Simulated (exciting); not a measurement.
# SnS2 (Berndtite-2T): the Sn L₃ edge from the Bethe–Salpeter equation, part 2 of 2

How far do the exchange and direct terms reshape the Sn L₃ edge of SnS2 (Berndtite-2T)?

exciting sodium; X-ray absorption, core-level Bethe-Salpeter equation, exchange and statically screened direct term, Tamm-Dancoff, all-electron LAPW+lo PBEsol.

So far. Step 6 (Exchange alone): Maxima (height): 1.2 eV (0.24), 9.4 eV (0.70) and 18.0 eV (1.08). The spectrum is that of the independent-particle run within 1 %. Step 7 (Direct term alone): Maxima (height): 8.2 eV (0.80) and 16.3 eV (1.00). The spectrum is that of the singlet run within 1 %.

The database entry behind the starting cell differs from later determinations by our own check (c about 0.5 % short), so it need not match the best structure at ambient conditions.

### Step 8. Local-field cutoff

Changed against the first singlet run: cutoff of the screened term (bohr⁻¹) from 3 to 1.5 and cutoff of the exchange term (bohr⁻¹) from 2 to 1.5.

The input, input.xml:

```
<input>
  <title>SnS2</title>
  <structure speciespath="." autormt="false" epslat="1.0e-5">
    <crystal>
      <basevect>6.8767133663 0.0000000000 0.0000000000</basevect>
      <basevect>-3.4383566831 5.9554084698 0.0000000000</basevect>
      <basevect>0.0000000000 0.0000000000 11.0889128973</basevect>
    </crystal>
    <species speciesfile="Sn.xml" rmt="2.300">
      <atom coord="0.0000000000 0.0000000000 0.0000000000"/>
    </species>
    <species speciesfile="S.xml" rmt="2.300">
      <atom coord="0.6666666667 0.3333333333 0.7500000000"/>
      <atom coord="0.3333333333 0.6666666667 0.2500000000"/>
    </species>
  </structure>
  <groundstate do="skip" xctype="GGA_PBE_SOL" ngridk="5 5 2" rgkmax="7" gmaxvr="14" nempty="8" swidth="0.001" maxscl="100" epsengy="1e-5"/>
  <xs xstype="BSE" ngridk="5 5 2" ngridq="5 5 2" vkloff="0.097 0.273 0.493" rgkmax="7" nempty="29" gqmax="1.5" lmaxapwwf="5" lmaxemat="3" broad="0.05071" tevout="true">
    <energywindow intv="141.134 142.751" points="439"/>
    <screening screentype="full" nempty="50"/>
    <BSE xas="true" xasspecies="1" xasatom="1" xasedge="L3" bsetype="singlet" nstlxas="1 25"/>
    <qpointset>
      <qpoint>0 0 0</qpoint>
    </qpointset>
    <plan>
      <doonly task="xsgeneigvec"/>
      <doonly task="screen"/>
      <doonly task="scrcoulint"/>
      <doonly task="exccoulint"/>
    </plan>
  </xs>
</input>
```

The input, input.xml for the last start (plan only):

```
  <plan>
    <doonly task="bse"/>
  </plan>
```

On the command line:

```console
$ OMP_NUM_THREADS=1 mpirun -n 2 exciting
$ OMP_NUM_THREADS=2 exciting
```

Numbers of over 12 decimals in the logs are rounded to 6 here.

What it wrote:

```text
| EXCITING SODIUM started for task xsgeneigvec ( 301)                          =
One-shot GS runs for BSE calculations
One-shot GS runs for k+qmt/2 grids
Info(xsgeneigvec): Generating eigenvectors for Q-point      1
Info(xsgeneigvec): Generation of eigenvectors finished
| EXCITING SODIUM started for task screen ( 430)                               =
Info(screenlauncher): Calculating screening for unshifted q-grid.
Info(screenlauncher): Number of q points:      10
Info(screenlauncher): lowest (partially)  unoccupied state:     17
[...]
Info(setup_bse_block): Setting up RR part of hamiltonian
Info(setup_bse_block): Singlet spin state
Info(bse): Diagonalizing RR Hamiltonian (TDA)
Info(bse): Invoking Lapack routine ZHEEVR
      5000 eigen solutions found in the interval:
         i1=       1 i2=    5000
Info(bse): Writing excition energies and oscillator strengths to text file.
Info(makespectrum_dist): Making spectrum using formula for coupling with time reversed AR basis.
Info(makespectrum_dist): Using formalism for vanishing momentum transfer.
Info(writederived): Writing quantities derived from the macroscopic dielectric function.
Info(bselauncher): Spectrum finished for iqmt=  1
Info(bselauncher): All done for BSE type singlet
```

Wall time 6.8 min (2 MPI ranks of Arm Neoverse V2, shared host).

Wall time by task: xsgeneigvec 4.3 s, screen 38 s, scrcoulint 81 s, exccoulint 3.3 min, bse 86 s.

These settings are cheaper. Against the singlet run the r.m.s. difference is 2 %. The first bright state moves from -0.99 to -1.15 eV. The kernels miss the short-range part of the Coulomb interaction, its components above their cutoff.

```csv
E (eV),first run,this run
-8.0,0.03,0.03
-7.0,0.04,0.03
-6.0,0.04,0.04
-5.0,0.05,0.05
-4.0,0.07,0.07
-3.0,0.10,0.10
-2.0,0.16,0.17
-1.0,0.25,0.24
0.0,0.26,0.24
1.0,0.25,0.24
2.0,0.29,0.27
3.0,0.42,0.39
4.0,0.63,0.59
5.0,0.73,0.71
6.0,0.72,0.72
7.0,0.76,0.76
8.0,0.80,0.80
9.0,0.79,0.79
10.0,0.76,0.76
11.0,0.76,0.77
12.0,0.81,0.81
13.0,0.84,0.85
14.0,0.86,0.87
15.0,0.93,0.94
16.0,1.00,1.01
17.0,0.97,0.99
18.0,0.90,0.91
19.0,0.81,0.83
```

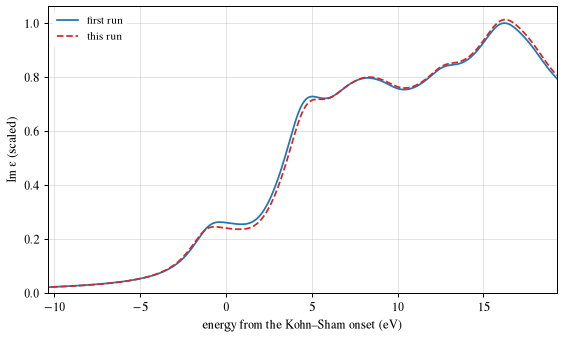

This run beside the first singlet run.

### Step 9. The levels of theory side by side

```csv
level,curve passes 0.15 (eV),highest maximum (eV),its height
IP,-0.4,18.0,1.08
RPA,-0.4,18.0,1.08
direct only,-2.2,16.3,1.00
singlet,-2.2,16.3,1.00
```

```csv
E (eV),IP,RPA,direct only,singlet
-8.0,0.02,0.02,0.03,0.03
-7.0,0.03,0.03,0.04,0.04
-6.0,0.03,0.03,0.04,0.04
-5.0,0.04,0.04,0.05,0.05
-4.0,0.04,0.04,0.07,0.07
-3.0,0.05,0.05,0.10,0.10
-2.0,0.07,0.07,0.16,0.16
-1.0,0.11,0.11,0.25,0.25
0.0,0.18,0.18,0.26,0.26
1.0,0.24,0.24,0.25,0.25
2.0,0.23,0.23,0.29,0.29
3.0,0.24,0.24,0.42,0.42
4.0,0.33,0.33,0.63,0.63
5.0,0.47,0.47,0.73,0.73
6.0,0.56,0.56,0.72,0.72
7.0,0.62,0.62,0.76,0.76
8.0,0.67,0.67,0.80,0.80
9.0,0.70,0.70,0.79,0.79
10.0,0.70,0.70,0.76,0.76
11.0,0.69,0.69,0.76,0.76
12.0,0.71,0.71,0.81,0.81
13.0,0.77,0.77,0.84,0.84
14.0,0.80,0.80,0.86,0.86
15.0,0.86,0.86,0.93,0.93
16.0,0.96,0.96,1.00,1.00
17.0,1.06,1.06,0.97,0.97
18.0,1.08,1.08,0.90,0.90
19.0,1.05,1.05,0.81,0.81
```

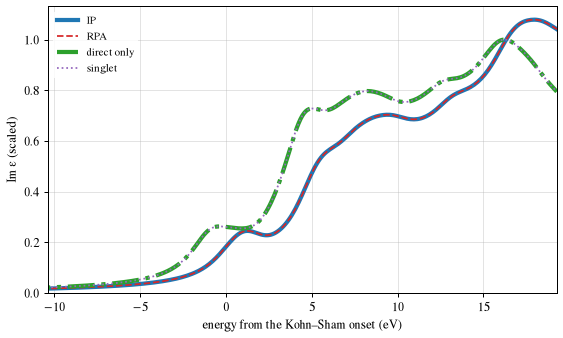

The spectrum at each level.

### Step 10. Results

```json
{
 "absorber and edge": "Sn L₃, atom 1",
 "surroundings": "6 S at 2.56 Å (octahedral, site symmetry -3m)",
 "first bright state": "-0.99 eV from the Kohn–Sham onset, on this mesh",
 "highest maximum": "16.3 eV",
 "cost of the BSE run": "15 min on 2 MPI ranks of Arm Neoverse V2, shared host; the last task ran on as many threads"
}
```

In words: Is a core exciton bound? Yes on this mesh: the first bright state (over 5 % of the brightest) lies at -0.99 eV from the Kohn–Sham onset. Exchange alone changes the independent-particle spectrum by 0.0 % r.m.s. Leaving exchange out of the full kernel changes the spectrum by 0.0 % r.m.s. With 50 k points the binding energies are rough, and fine structure above the first lines is partly noise of the mesh. The kernel cutoff is low for a compact core orbital, so the effect of exchange is a lower bound. The zero comes from the shifted mesh, which comes near the band minimum without meeting it. The conduction states carry no spin here, so the exchange coupling to the spinor core hole is only partly held. This core level is treated alone, with no coupling to its spin–orbit partner. The Kohn–Sham onset, 3852 eV, is no photon energy (tabulated edge of the element: 3929 eV): the scale needs a rigid shift. Bands and screening come from semilocal DFT, whose small gap overscreens. Vibrations and energy-dependent lifetimes are left out. The structure is a published determination, not relaxed.

[Banner, clock and machine lines of the logs are left out without a mark of their own.]

[Logs are printed without paths, hosts, clocks, repeated set-up lines and the standing remarks that a program may print on its own settings, such as how far it seeks lower states.]

[Hosts, paths, dates, database ids (printed as entryN), source tags and the programs' standing remarks are cut or masked in the printed files.]
